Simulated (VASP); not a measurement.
```yaml
crystal:
  lattice:
    - [3.65000, 0.00000, 0.00000]
    - [0.00000, 3.65000, 0.00000]
    - [0.00000, 0.00000, 3.65000]
  atoms:
    - { symbol: Cu, position: [0.00000, 0.00000, 0.00000] }
    - { symbol: Cu, position: [0.50000, 0.50000, 0.00000] }
    - { symbol: Cu, position: [0.50000, 0.00000, 0.50000] }
    - { symbol: Cu, position: [0.00000, 0.50000, 0.50000] }
```

Space group Fm-3m; computed pressure about −9 GPa in this cell.

The calculation used Kohn-Sham DFT of a periodic cell, PBEsol, VASP PAW PBE potentials, recommended in VASP.

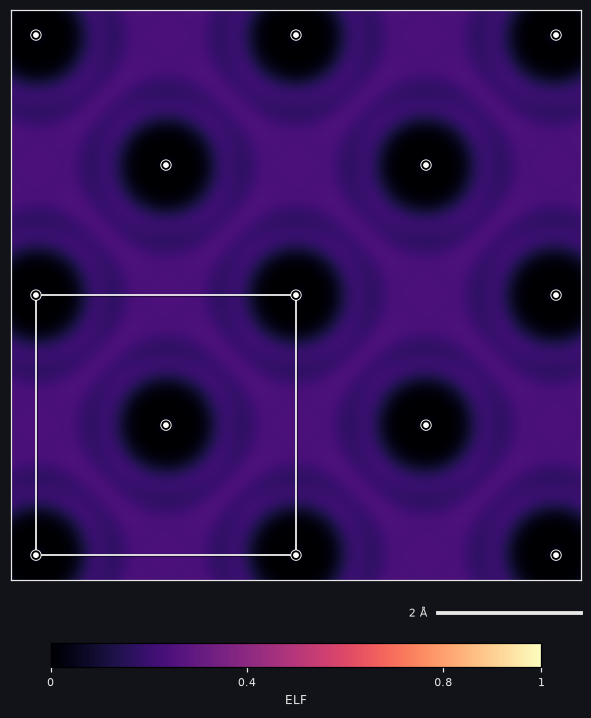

Cu. ELF on the (010) plane of the conventional cell. Circles mark the nuclei in the plane (Cu).

In a PAW calculation such maps are meaningful between the atoms, not at the nuclei.

### What do the fields say about this system?

Atoms in the plane: Cu.
Cu–Cu (2.58 Å): the ELF is about 0.25 at the midpoint: no localised pair shows between them.

Run time: the PBEsol single point behind this needed 49 s of wall time on one MPI rank of Intel Xeon Platinum 8488C (Sapphire Rapids). The command was `mpirun -np 1 vasp_std > vasp.out`. The host was shared, so the time is rough.
